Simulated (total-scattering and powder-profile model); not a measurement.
# G(r) of MnSbS₂Cl with X-rays and with neutrons

MnSbS₂Cl, orthorhombic, space group Pnma (No. 62), a = 9.572 Å, b = 3.822 Å and c = 12.367 Å (computed by DFT). Both functions were computed from this structure, cut at Q = 18 Å⁻¹.

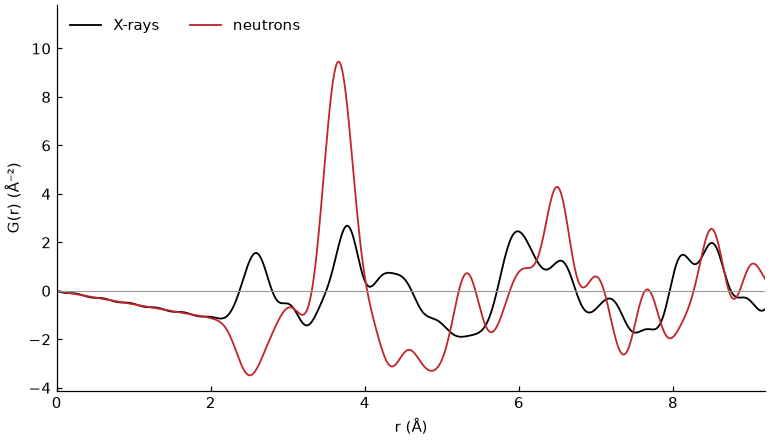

Every pair of atoms contributes at the same distance to both curves, but not with the same weight, since it counts by the product of what both atoms scatter. Cl–Cl pairs, nearest at 3.62 Å, have a weight of 0.46 with X-rays and 7.83 with neutrons (1 would be a pair of average scatterers). X-rays weigh atoms by their electrons (Sb 51, Mn 25, Cl 17 and S 16), neutrons by nuclear scattering lengths (Sb 5.6 fm, Mn −3.7 fm, Cl 9.6 fm and S 2.8 fm). The structure is taken as given: this run doesn't tell whether it is the form that the compound takes at room conditions.
